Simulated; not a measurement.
# ZrPbO3: a test of stability by relaxation

This session takes ZrPbO3 and sets out to break the symmetry and see whether a relaxation comes back and disturb the structure and relax it again.

Computed with an electronic-structure code (DFT r2SCAN, scalar-relativistic, plane waves, PAW, unless a step's input says otherwise).

1 further run of the same task is left out (set aside as unsound or not needed).

**Experimental background.**

Brillouin scattering from flux-grown single crystals of the cubic perovskite phase at 550 K gives C11 = 194 GPa, C12 = 61 GPa and C44 = 71 GPa [1]. Inelastic X-ray scattering on separately grown flux crystals puts the in-plane transverse acoustic phonon at q = (1/4, 1/4, 0) at about 2 meV at 550 K; this branch softens on cooling from 780 K and recovers to 4–5 meV below the transition [1]. At the R point, a resonance at 6.6 ± 0.3 meV at 780 K is tentatively assigned to the R25 octahedral tilt; allowing for its coupling to a central peak gives an unperturbed mode energy of 3.5 ± 0.35 meV, unchanged within error at 550 K [1]. For the polar soft mode at Γ, an effective energy of 1.25 meV at 550 K is quoted from earlier infrared work [1]. A static harmonic calculation on the ideal cubic cell makes the polar and tilt modes unstable, whereas anharmonicity stabilises them at these temperatures.

Phonons at 3.1 ± 1 meV (transverse acoustic) and 7.8 ± 1.5 meV (transverse optic), from damped-oscillator fits to X-ray spectra at q = (0.1, 0, 0.1), 546 K and 1.3 GPa [2], belong to a non-cubic high-pressure phase and are not benchmarks for the Pm-3m structure.

Sources

[1] "Lattice dynamics and antiferroelectricity in PbZrO$_3$ tested by X-ray and Brillouin light scattering" (2014, arXiv:1406.0776)
[2] "Critical scattering and incommensurate phase transition in antiferroelectric PbZrO3 under pressure" (2017, doi:10.1038/srep41512)

This is context; the session makes no direct comparison.

## 1. The system as given

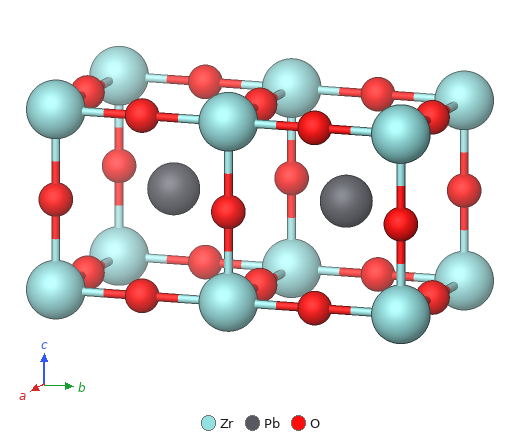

The starting structure, seen slightly off an axis (zirconium light teal, lead dark grey, oxygen red). 1×2×1 cells are drawn. Atoms on the faces are drawn again on the opposite ones.

Coordinates:

```cif
data_structure
_symmetry_space_group_name_H-M 'Pm-3m'
_symmetry_Int_Tables_number 221
_cell_length_a 4.1596
_cell_length_b 4.1596
_cell_length_c 4.1596
_cell_angle_alpha 90.000
_cell_angle_beta 90.000
_cell_angle_gamma 90.000
_cell_volume 71.97
loop_
_atom_site_label
_atom_site_type_symbol
_atom_site_symmetry_multiplicity
_atom_site_Wyckoff_symbol
_atom_site_fract_x
_atom_site_fract_y
_atom_site_fract_z
_atom_site_occupancy
Zr1 Zr 1 a 0.00000 0.00000 0.00000 1
Pb1 Pb 1 b 0.50000 0.50000 0.50000 1
O1 O 3 d 0.50000 0.00000 0.00000 1
```

It goes back to an entry of the Materials Project, which need not be the stable form.

This cell was relaxed beforehand with the same method: volume 14.39 Å³/atom, gap on the mesh 2.85 eV.

## 2. The reference: the undisturbed cell on the scan's mesh

The input, input.yaml:

```yaml
crystal:
  lattice:
    - [4.1595504168, 0.0, 0.0]
    - [0.0, 4.1595504168, 0.0]
    - [0.0, 0.0, 4.1595504168]
  atoms:
    - { symbol: Zr, position: [0.0, 0.0, 0.0] }
    - { symbol: Pb, position: [0.5, 0.5, 0.5] }
    - { symbol: O, position: [0.5, 0.0, 0.0] }
    - { symbol: O, position: [0.0, 0.0, 0.5] }
    - { symbol: O, position: [0.0, 0.5, 0.0] }
basis:
  ecutwfc: 500
kpoints:
  mp_grid: { grid: [6, 6, 6] }
hamiltonian:
  xc: r2scan
scf:
  occupations: { method: gaussian, width: 0.05 }
output:
  forces: true
  stress: true
  eigenvalues: true
```

Command:

```sh
> dft run input.yaml --threads 1 --pin off --max-ram 2560MiB --backend cpu --events-out ev --progress --plain --runs-dir out
```

Log, shortened:

```text
Warning: RAYON_NUM_THREADS=1 ignored (pool sized by the plan → 1); use --threads N
[...]
Pseudopotentials: kind: paw
Pseudopotential: Zr, paw, valence charge 12, recommended cutoff 500 eV (meta_gga), Zr.paw
Pseudopotential: Pb, paw, valence charge 14, recommended cutoff 500 eV (meta_gga), Pb.paw
Pseudopotential: O, paw, valence charge 6, recommended cutoff 500 eV (meta_gga), O.paw
Functional definition: r2SCAN
[...]
Crystal: 5 atoms, lattice volume = 71.968 Å³
Basis set: ecut = 500 eV, 1839 PW (Γ), exchange–correlation on 128×128×128 points (64 copies of the dense FFT grid, shifted against one another)
Bands: 27, of which v1, the nominal top of the filled ones, is band 22 counted from 1 (21 counted from 0)
[...]
SCF converged after 7 iterations
Free energy (F): -17827.103247 eV
[...]
E sigma→0 (E₀):  -17827.103247 eV
Fermi energy:    10.704777 eV
[...]
--- Forces (eV/Å), atoms counted from 1 ---
  atom   1  Zr     0.00000000    -0.00000000    -0.00000000
  atom   2  Pb     0.00000000     0.00000000     0.00000000
  atom   3  O      0.00000000    -0.00000000     0.00000000
  atom   4  O      0.00000000    -0.00000000     0.00000000
  atom   5  O      0.00000000     0.00000000     0.00000000
[...]
--- Stress (GPa, compression-positive) ---
        0.000576      -0.000000       0.000000
       -0.000000       0.000576       0.000000
        0.000000      -0.000000       0.000576
  P = ⅓ Tr σ = 0.0006 GPa (0.006 kbar)
--- Band table (eV; the first three rows and the last of 20) ---
[... band rows left out ...]
[...]
```

Run time: 3.1 s. Hardware: 1 thread of Intel Xeon 6975P-C (Granite Rapids), shared host; peak memory 0.58 GiB.

The reference gives a free energy of -17827.1032 eV, pressure 0.00 GPa, largest force 0.000 eV/Å and gap on the mesh 2.85 eV.

## 3. Breaking the symmetry

All atoms moved at random, sigma 0.4 Å a component, cell strained at random, sigma 0.1. Displacements in the unstrained cell, with the mean shift removed:

| atom | ux (Å) | uy (Å) | uz (Å) |
| --- | --- | --- | --- |
| Zr1 | -0.322 | -0.042 | 0.030 |
| Pb2 | -0.023 | -0.712 | 0.547 |
| O3 | 0.331 | 0.339 | 0.118 |
| O4 | -0.342 | 0.597 | -0.091 |
| O5 | 0.356 | -0.182 | -0.603 |

Strain (xx, yy, zz, yz, xz, xy; engineering shear): (0.0928, 0.0576, -0.1742, 0.0094, -0.0924, -0.0331).

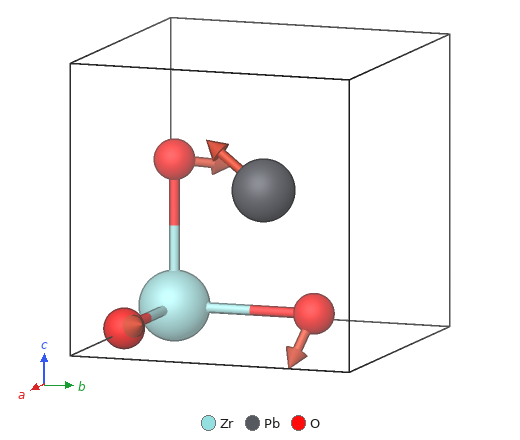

The displacements as arrows, enlarged. Each atom of the cell is drawn once.

## 4. The disturbed cell, one point

The input, input.yaml:

```yaml
crystal:
  lattice:
    - [4.5456467898, -0.0689242653, -0.1921366339]
    - [-0.0689242653, 4.3989603973, 0.0195402752]
    - [-0.1921366339, 0.0195402752, 3.4351224948]
  atoms:
    - { symbol: Zr, position: [-0.0772988426, -0.0100995641, 0.007209357] }
    - { symbol: Pb, position: [0.4945213263, 0.3289051537, 0.631497684] }
    - { symbol: O, position: [0.5795357157, 0.081423006, 0.028321328] }
    - { symbol: O, position: [-0.0823269275, 0.1436113341, 0.4780227482] }
    - { symbol: O, position: [0.0855687281, 0.4561600704, -0.1450511171] }
basis:
  ecutwfc: 500
kpoints:
  mp_grid: { grid: [6, 6, 6] }
hamiltonian:
  xc: r2scan
scf:
  occupations: { method: gaussian, width: 0.05 }
output:
  forces: true
  stress: true
  eigenvalues: true
  write_density: true
  write_potential: true
  elf: true
  volumetric_format: npy
```

Command:

```sh
> dft run input.yaml --threads 1 --pin off --max-ram 2560MiB --backend cpu --events-out ev --progress --plain --runs-dir out
```

Log:

```text
Warning: RAYON_NUM_THREADS=1 ignored (pool sized by the plan → 1); use --threads N
Engine: dft, x86_64-unknown-linux-gnu
[... 5 set-up lines as earlier in the session ...]
  parameter k0 = 0.174
  parameter k1 = 0.065
  parameter a1 = 4.9479
  exchange = r2scan_x(k0 = k0, k1 = k1, a1 = a1)
  correlation = r2scan_c
Crystal: 5 atoms, lattice volume = 68.509 Å³
Basis set: ecut = 500 eV, 1743 PW (Γ), exchange–correlation on 144×144×108 points (64 copies of the dense FFT grid, shifted against one another)
Bands: 27, of which v1, the nominal top of the filled ones, is band 22 counted from 1 (21 counted from 0)
Symmetry: 1 space group operations
Space group: P1 (ITA 1), of the structure as read, at distance tolerance 4.1e-5 Å
k-points: 112 of 216 (time reversal used)
Non-local potential: Zr, projectors of the file, l = 0: 3, l = 1: 2, l = 2: 2, l = 3: 2
Non-local potential: Pb, projectors of the file, l = 0: 2, l = 1: 2, l = 2: 2, l = 3: 2
Non-local potential: O, projectors of the file, l = 0: 2, l = 1: 2, l = 2: 1
PAW form: soft (Blöchl's): semilocal exchange-correlation on the pseudo side does not see the compensation charge
PAW frozen core: Zr, regenerated for the run's functional (the file was generated under x = pbe(κ = 0.804, μ = 0.2195149727645171), c = pbe(β = 0.06672455060314922))
PAW frozen core: Pb, regenerated for the run's functional (the file was generated under x = pbe(κ = 0.804, μ = 0.2195149727645171), c = pbe(β = 0.06672455060314922))
PAW frozen core: O, regenerated for the run's functional (the file was generated under x = pbe(κ = 0.804, μ = 0.2195149727645171), c = pbe(β = 0.06672455060314922))
PAW one-centre angular grid: Zr, 590 points (default); XC on 160 Gauss nodes
PAW one-centre angular grid: Pb, 590 points (default); XC on 160 Gauss nodes
PAW one-centre angular grid: O, 302 points (default); XC on 160 Gauss nodes
Initial density: superposition of atomic densities (neutral atoms: chi_scale 0, normalization atom), corrected by the library's trained network
Initial wavefunctions: pseudopotential atomic-orbital guess
Functional: x = r2scan, c = r2scan; τ floored in thin density (d = 2e-4 eV/Å³)
SCF iter   1: F=—  HF=-17815.756459 eV  |F-HF|=—  |Δ(HF+E_count)|=         —  Δρ=1.88e-2  dr2=3.27e-1  dr2_τ=6.10e-1  ethr=1.77e-3  ⟨swp⟩=6.8  Hψ=15337  notcnv=0
preconditioner: auto → Resta (q_TF=auto, 2.534 Å⁻¹)  ε∞=3.9  [insulator: Δε(μ)=1.391 eV  Ē_g=16.727 eV  σ=0.050 eV  W_gap=1.00  n_scr=18 (ndim 8)  ℏωp=28.3 eV  f_vac=0.045  D(μ)=0.00/eV (n_scr^D=0)  ε∞_Penn≈3.9]
SCF iter   2: F=—  HF=-17815.900957 eV  |F-HF|=—  |Δ(HF+E_count)|=   1.44e-1  Δρ=1.04e-2  dr2=4.08e-2  dr2_τ=1.39e-2  ethr=7.42e-4  ⟨swp⟩=3.7  Hψ=7726  notcnv=0  defer=112
SCF iter   3: F=—  HF=-17815.900030 eV  |F-HF|=—  |Δ(HF+E_count)|=   9.27e-4  Δρ=4.27e-3  dr2=1.19e-2  dr2_τ=1.12e-3  ethr=9.28e-5  ⟨swp⟩=2.6  Hψ=5221  notcnv=0  defer=112
SCF iter   4: F=—  HF=-17815.900516 eV  |F-HF|=—  |Δ(HF+E_count)|=   4.86e-4  Δρ=1.46e-3  dr2=1.17e-3  dr2_τ=1.41e-4  ethr=2.71e-5  ⟨swp⟩=3.0  Hψ=6153  notcnv=0  defer=112
SCF iter   5: F=—  HF=-17815.900696 eV  |F-HF|=—  |Δ(HF+E_count)|=   1.79e-4  Δρ=5.81e-4  dr2=2.22e-4  dr2_τ=3.34e-5  ethr=2.66e-6  ⟨swp⟩=3.0  Hψ=5043  notcnv=0  defer=112
SCF iter   6: F=—  HF=-17815.900705 eV  |F-HF|=—  |Δ(HF+E_count)|=   9.41e-6  Δρ=1.87e-4  dr2=2.18e-5  dr2_τ=2.47e-6  ethr=5.06e-7  ⟨swp⟩=2.4  Hψ=4649  notcnv=0  defer=112
SCF iter   7: F=—  HF=-17815.900713 eV  |F-HF|=—  |Δ(HF+E_count)|=   8.20e-6  Δρ=5.57e-5  dr2=2.04e-6  dr2_τ=1.20e-7  ethr=4.96e-8  ⟨swp⟩=2.7  Hψ=5685  notcnv=0  defer=112
SCF iter   8: F=-17815.900714 eV  HF=-17815.900714 eV  |F-HF|=5.90e-9  |Δ(HF+E_count)|=   8.48e-7  Δρ=1.06e-5  dr2=6.38e-8  dr2_τ=7.33e-9  ethr=2.27e-10  ⟨swp⟩=16.9  Hψ=28735  notcnv=0
SCF 1 converged in 8 iterations: F = -17815.900714 eV  dr2 = 6.38e-8
SCF converged after 8 iterations
Free energy (F): -17815.900714 eV
Harris-Foulkes:  -17815.900714 eV  (|F-HF|=5.90e-9)
Internal energy: -17815.900714 eV  (E = F + TS)
E sigma→0 (E₀):  -17815.900714 eV
Fermi energy:    12.590099 eV
--- Per-component energies (eV) ---
  E_band       = -138.419448
  E_kinetic    = 1195.305268
  E_local      = -3236.852709  (includes V_loc(G=0)·N_el)
  E_nonlocal   = 577.057401
  E_hartree    = 1256.145110
  E_xc         = -594.463258
  E_vxc        = -687.837593  (∫ρ·V_xc dr)
  E_paw        = -13890.636397  (= ΣΔE_a)
  E_vpaw       = -542.265072  (= ΣTr[D̂ρ^β])
  E_aug_tail   = 0.003082  (compensation charges beyond the density's cutoff)
  E_vtau       = 43.881939  (kinetic-family band-sum trace: ∫τ·v_τ [+ j·A + Jᵃ·Aᵃ] dr)
  E_ewald      = -3123.164149
  E_core_change = 0.704938  (= ΣΔE_core)
  E_smearing   = -0.000000  (= −TS)
  E_closure    = -0.000000  (closes the sum)
  Σ components = -17815.900714   (vs F -17815.900714, Δ=0.00e0)
--- Forces (eV/Å), atoms counted from 1 ---
  atom   1  Zr    16.43663195    -9.09689299    -3.18035891
  atom   2  Pb    -4.77805379    13.18891536   -10.89567965
  atom   3  O    -13.19938603    -6.59122701     7.55448549
  atom   4  O      2.14803481    -1.72522883     1.94862272
  atom   5  O     -0.60736354     4.22448432     4.57304559
  max |Σ_I F_I| component: 1.37e-4 eV/Å
--- Stress (GPa, compression-positive) ---
       86.153321     -22.075514      16.633994
      -22.075508      39.543254      -8.767329
       16.633991      -8.767338     104.193032
  P = ⅓ Tr σ = 76.6299 GPa (766.299 kbar)
--- Band table (eV; the first three rows and the last of 112) ---
  k-point 0: bands = ["-38.5360", "-18.5105", "-16.3786", "-15.8941", "-10.5068", "-9.0217", "-6.3607", "-5.8187", "-5.5623", "-5.3918", "-5.2403", "-4.1469", "3.3131", "4.2334", "5.5536", "6.3177", "6.6429", "7.2799", "7.5523", "9.4876", "9.9090", "11.3776", "13.9300", "15.4476", "16.5250", "17.3524", "18.4425"]
  k-point 1: bands = ["-38.5239", "-18.5006", "-16.7696", "-15.8277", "-10.4830", "-8.5416", "-6.2384", "-5.7333", "-5.5688", "-5.4010", "-5.2152", "-4.0649", "2.8268", "4.3952", "5.2542", "5.6565", "6.8522", "7.6274", "7.9458", "9.3027", "10.0597", "11.4754", "13.7920", "16.0020", "16.2844", "17.3288", "17.9384"]
  k-point 2: bands = ["-38.4995", "-18.4857", "-17.3758", "-15.7633", "-10.4463", "-7.7974", "-5.9185", "-5.6449", "-5.4796", "-5.3653", "-5.1335", "-3.9103", "2.0054", "4.4625", "5.1314", "5.4087", "6.6074", "7.6337", "8.3817", "9.3566", "10.2161", "11.3634", "13.8656", "15.1609", "16.3296", "17.2105", "17.4627"]
  k-point 111: bands = ["-38.4851", "-18.5513", "-17.6175", "-15.7960", "-10.2277", "-6.9445", "-6.5454", "-5.5993", "-5.4224", "-5.3079", "-4.6198", "-3.6048", "0.6685", "3.7739", "4.9618", "6.2217", "6.6379", "7.2925", "8.3801", "9.0159", "10.6094", "11.9986", "14.6119", "14.8166", "15.7938", "16.4681", "17.8433"]
```

Run time: 32 s. Hardware: 1 thread of Intel Xeon 6975P-C (Granite Rapids), shared host; peak memory 0.65 GiB.

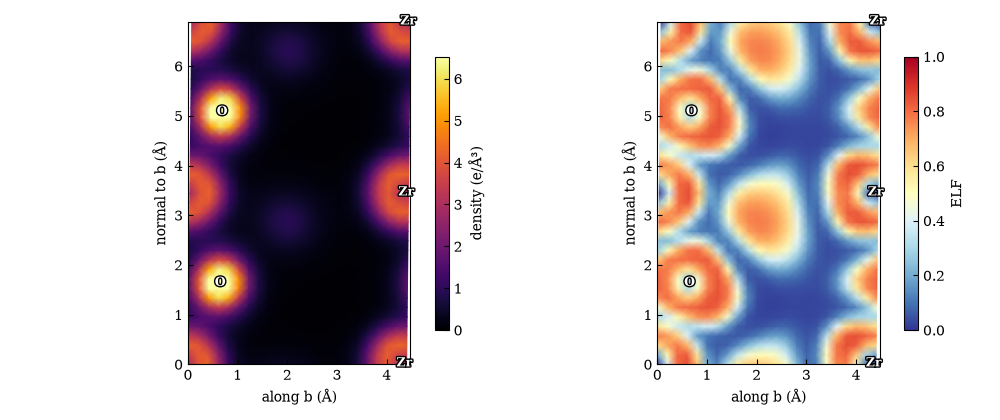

Density (left) and ELF (right) in a lattice plane of the grid's cell (edges 4.40 and 3.44 Å, at 0.918 of the third edge), which holds Zr and O. Only atoms in the plane are labelled; the density scale stops at 6.53 e/Å³. Both are smooth fields of the valence electrons: close to the nuclei they are not physical.

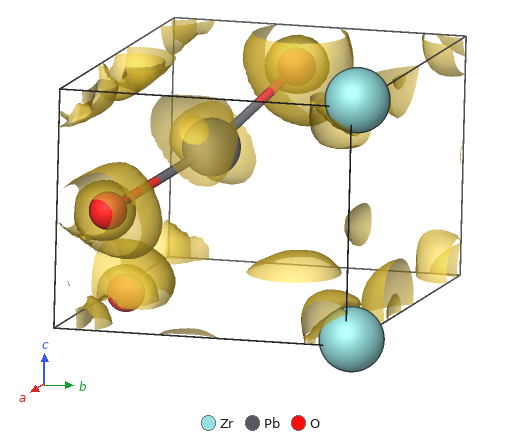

Surface of ELF = 0.77, drawn in one cell.

Outside the cores ELF peaks at 0.85 beside O, off the lines to its neighbours, 0.7 Å from O; 0.83 in the shell around O, 0.6 Å from O; 0.74 beside Pb, off the lines to its neighbours, 1.4 Å from Pb.

(Part 1 of 4 ends here.)
